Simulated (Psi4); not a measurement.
# HF/aug-cc-pVDZ run of CH5N (methylamine)

Aim: the vertical ionisation energy of CH5N (methylamine) at HF/aug-cc-pVDZ, from 2 runs. 

Program for the calculation: Psi4 1.11.

**The experiment to reproduce.**

From NIST CCCBDB, for the gas: dipole moment 1.31 D.

How close the calculation comes is told below.

### Step 1. The structure to begin with

CH5N has 7 atoms, charge 0, and is taken as a singlet. SMILES: `CN`. The coordinates come from a PBE0-D4/def2-TZVP relaxation.

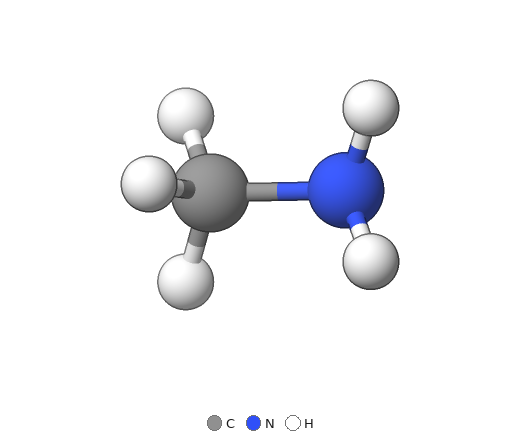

Viewed from a chosen angle; carbon grey, nitrogen blue, hydrogen white.

### Step 2. Energy and forces at HF/aug-cc-pVDZ

ch5n.in reads:

```
memory 1.6 GB

molecule system {
  0 1
  C     -0.473800    -0.138400    -0.281500
  N      0.801600     0.390900     0.170500
  H     -0.984400    -0.806400     0.427500
  H     -0.327200    -0.690700    -1.212500
  H     -1.150500     0.689300    -0.505500
  H      1.448000    -0.360600     0.373500
  H      0.686300     0.915800     1.027900
  symmetry c1
}

set globals {
  basis aug-cc-pVDZ
  reference rhf
  puream true
  e_convergence 1e-09
  d_convergence 1e-08
  scf_type pk
}

e, wfn = gradient('scf', return_wfn=True)
```

Launch:

```console
$ psi4 -n 1 ch5n.in ch5n.out
```

ch5n.out:

```text
[...]
  Running in c1 symmetry.
[...]
  Nuclear repulsion =   42.140878598199343
[...]
  Multiplicity = 1
[...]
  Nalpha       = 9
  Nbeta        = 9
[...]
    Number of basis functions: 91
[...]
   @RHF iter   1:   -95.11378616110467   -4.97839e-01   5.07631e-03 ADIIS/DIIS
[...]
   @RHF iter  11:   -95.23078903766709   -4.70379e-12   3.86644e-09 DIIS
[...]
    Orbital Energies [Eh]
    ---------------------
    Doubly Occupied:
       1A    -15.547681     2A    -11.248624     3A     -1.174315
       4A     -0.895525     5A     -0.663957     6A     -0.604210
       7A     -0.558048     8A     -0.514552     9A     -0.388832
[...]
  @RHF Final Energy:   -95.23078903766709
   => Energetics <=
    Nuclear Repulsion Energy =             42.1408785981993432
    One-Electron Energy =                -211.5518455780715783
    Two-Electron Energy =                  74.1801779422051339
    Total Energy =                        -95.2307890376670940
[...]
 Multipole Moments:
 ------------------------------------------------------------------------------------
     Multipole            Electronic (a.u.)      Nuclear  (a.u.)        Total (a.u.)
 ------------------------------------------------------------------------------------
 L = 1.  Multiply by 2.5417464519 to convert [e a0] to [Debye]
 Dipole X            :          0.9143022           -1.0956830           -0.1813808
 Dipole Y            :          0.4605731           -0.7749266           -0.3143535
 Dipole Z            :          0.1659904            0.2360722            0.4020626
 Magnitude           :                                                    0.5416377
[...]
  -Total Gradient:
     Atom            X                  Y                   Z
    ------   -----------------  -----------------  -----------------
       1        0.004977196880     0.001377801407     0.003223055278
       2       -0.004304417709     0.002490769484    -0.010028818287
       3       -0.002590032159    -0.001916382649     0.000697045768
       4       -0.000238304511    -0.000717041068    -0.001589505742
       5       -0.001240361553     0.000981131986    -0.000715516252
       6        0.004968408085    -0.006590512544     0.001375583944
       7       -0.001572489033     0.004374233385     0.007038155291
[...]
```

Wall time 3.9 s (1 thread of Intel Xeon 6975P-C (Granite Rapids), shared host); peak memory 0.35 GiB.

### Step 3. The doublet cation

job.json reads:

```json
{
  "schema_name": "qcschema_input",
  "schema_version": 1,
  "molecule": {
    "schema_name": "qcschema_molecule",
    "schema_version": 2,
    "symbols": ["C", "N", "H", "H", "H", "H", "H"],
    "geometry": [-0.89535224, -0.2615381, -0.5319579, 1.51480446, 0.73869394, 0.3221983, -1.8602464, -1.52387515, 0.80785792, -0.61831839, -1.30523383, -2.29129293, -2.17412991, 1.30258822, -0.95525656, 2.73632343, -0.68143524, 0.70581271, 1.29691904, 1.73061118, 1.94244948],
    "molecular_charge": 1,
    "molecular_multiplicity": 2,
    "fix_symmetry": "c1",
    "fix_com": true,
    "fix_orientation": true
  },
  "driver": "gradient",
  "model": {
    "method": "hf",
    "basis": "aug-cc-pVDZ"
  },
  "keywords": {
    "reference": "uhf",
    "puream": true,
    "e_convergence": 1e-09,
    "d_convergence": 1e-08,
    "scf_type": "pk",
    "maxiter": 100,
    "scf_properties": ["MAYER_INDICES", "MULLIKEN_CHARGES", "LOWDIN_CHARGES"]
  }
}
```

Launch:

```console
$ psi4 --qcschema job.json -n 1 --memory 1600MB
```

stdout:

```text
[...]
  Running in c1 symmetry.
[...]
  Nuclear repulsion =   42.140878610050962
[...]
  Multiplicity = 2
[...]
  Nalpha       = 9
  Nbeta        = 8
[...]
    Number of basis functions: 91
[...]
   @UHF iter   1:   -94.83859018286947   -2.22643e-01   3.10375e-03 ADIIS/DIIS
[...]
   @UHF iter  15:   -94.92348073485525   -2.43006e-12   3.69212e-09 DIIS
[...]
   @S^2 Observed:                7.614256930E-01
[...]
  @UHF Final Energy:   -94.92348073485525
   => Energetics <=
    Nuclear Repulsion Energy =             42.1408786100509616
    One-Electron Energy =                -205.7538755144002494
    Two-Electron Energy =                  68.6895161694940555
    Total Energy =                        -94.9234807348552465
  UHF NO Occupations:
  HONO-2 :    7  A 1.9984647
  HONO-1 :    8  A 1.9977676
[...]
 Multipole Moments:
 ------------------------------------------------------------------------------------
     Multipole            Electronic (a.u.)      Nuclear  (a.u.)        Total (a.u.)
 ------------------------------------------------------------------------------------
 L = 1.  Multiply by 2.5417464519 to convert [e a0] to [Debye]
 Dipole X            :         -3.8657793            4.6120655            0.7462863
 Dipole Y            :         -2.9456275            3.1242842            0.1786567
 Dipole Z            :          1.2469777           -0.7267887            0.5201890
 Magnitude           :                                                    0.9270696
[...]
  Mulliken Charges: (a.u.)
   Center  Symbol    Alpha    Beta     Spin     Total
       1     C     2.58617  2.70965 -0.12348  0.70417
       2     N     4.08068  2.96984  1.11084 -0.05052
       3     H     0.51872  0.43596  0.08276  0.04531
       4     H     0.52174  0.50808  0.01366 -0.02982
       5     H     0.52179  0.50811  0.01368 -0.02990
       6     H     0.38548  0.43421 -0.04873  0.18031
       7     H     0.38542  0.43414 -0.04873  0.18044
   Total alpha =  9.00000, Total beta =  8.00000, Total charge =  1.00000
  Lowdin Charges: (a.u.)
[...]
  -Total Gradient:
     Atom            X                  Y                   Z
    ------   -----------------  -----------------  -----------------
       1        0.020730470019    -0.013374415976     0.050355777430
       2        0.034157581796     0.050439404664    -0.058797045159
       3       -0.016436567224    -0.004689705762    -0.010013087752
       4       -0.002616785985     0.000225469133    -0.004717763338
       5       -0.003057891753     0.000982995091    -0.004325446674
       6       -0.022088415054    -0.007245017620     0.018623279898
       7       -0.010688391799    -0.026338729530     0.008874285595
[...]
```

The result, in JSON:

```text
{
 "driver": "gradient",
 "model": {
  "method": "hf",
  "basis": "aug-cc-pVDZ"
 },
 "success": true,
 "return_result": [0.02073047001947121, -0.013374415975578036, 0.05035577742951042, 0.03415758179577141, 0.0504394046643295, -0.05879704515870254, -0.016436567224220988, -0.004689705761519974, -0.010013087751545247, -0.002616785985498124, 0.00022546913275683922, -0.0047177633383969075, -0.0030578917530440786, 0.000982995090593658, -0.004325446673666786, -0.022088415053839128, -0.007245017620369276, 0.01862327989785212, -0.01068839179868289, -0.02633872953026728, 0.00887428559492015],
 "properties": {
  "calcinfo_nbasis": 91,
  "calcinfo_nmo": 91,
  "calcinfo_nalpha": 9,
  "calcinfo_nbeta": 8,
  "calcinfo_natom": 7,
  "nuclear_repulsion_energy": 42.14087861005096,
  "return_energy": -94.92348073485525,
  "return_gradient": [0.02073047001947121, -0.013374415975578036, 0.05035577742951042, 0.03415758179577141, 0.0504394046643295, -0.05879704515870254, -0.016436567224220988, -0.004689705761519974, -0.010013087751545247, -0.002616785985498124, 0.00022546913275683922, -0.0047177633383969075, -0.0030578917530440786, 0.000982995090593658, -0.004325446673666786, -0.022088415053839128, -0.007245017620369276, 0.01862327989785212, -0.01068839179868289, -0.02633872953026728, 0.00887428559492015],
  "scf_one_electron_energy": -205.75387551440025,
  "scf_two_electron_energy": 68.68951616949406,
  "scf_dipole_moment": [0.746286288424959, 0.17865669171616405, 0.5201890338161872],
  "scf_total_energy": -94.92348073485525,
  "scf_total_gradient": [0.02073047001947121, -0.013374415975578036, 0.05035577742951042, 0.03415758179577141, 0.0504394046643295, -0.05879704515870254, -0.016436567224220988, -0.004689705761519974, -0.010013087751545247, -0.002616785985498124, 0.00022546913275683922, -0.0047177633383969075, -0.0030578917530440786, 0.000982995090593658, -0.004325446673666786, -0.022088415053839128, -0.007245017620369276, 0.01862327989785212, -0.01068839179868289, -0.02633872953026728, 0.00887428559492015],
  "scf_iterations": 15
 }
}
```

Wall time 4.2 s (1 thread of Intel Xeon 6975P-C (Granite Rapids), shared host); peak memory 0.34 GiB.

### Step 4. Results

At HF/aug-cc-pVDZ:

| quantity | value |
| --- | --- |
| singlet CH5N: total energy | -95.23079 Eh |
| singlet CH5N: dipole moment | 1.38 D |
| singlet CH5N: HOMO energy | -10.58 eV |
| singlet CH5N: LUMO energy | 0.98 eV |
| singlet CH5N: HOMO–LUMO gap | 11.56 eV |
| singlet CH5N: largest force on an atom | 0.576 eV/Å |
| doublet cation: total energy | -94.92348 Eh |
| doublet cation: HOMO energy (highest over α and β) | -21.22 eV |
| doublet cation: LUMO energy (lowest over α and β) | -6.51 eV |
| doublet cation: ⟨S²⟩ | 0.761 |
| doublet cation: largest force on an atom | 4.354 eV/Å |
| vertical ionisation energy (to the doublet cation) | 8.362 eV |

In words: Removing an electron at fixed nuclei costs 8.36 eV (193 kcal/mol). The largest force (singlet CH5N) is 0.58 eV/Å: the shape isn't a stationary point for this species at this level. The negative HOMO energy of the first species, 10.58 eV, lies 2.22 eV above that difference. At HF/aug-cc-pVDZ: Experiment gives 1.31 D for the dipole moment (NIST CCCBDB), so the computed value is 0.07 D (5 %) too high.
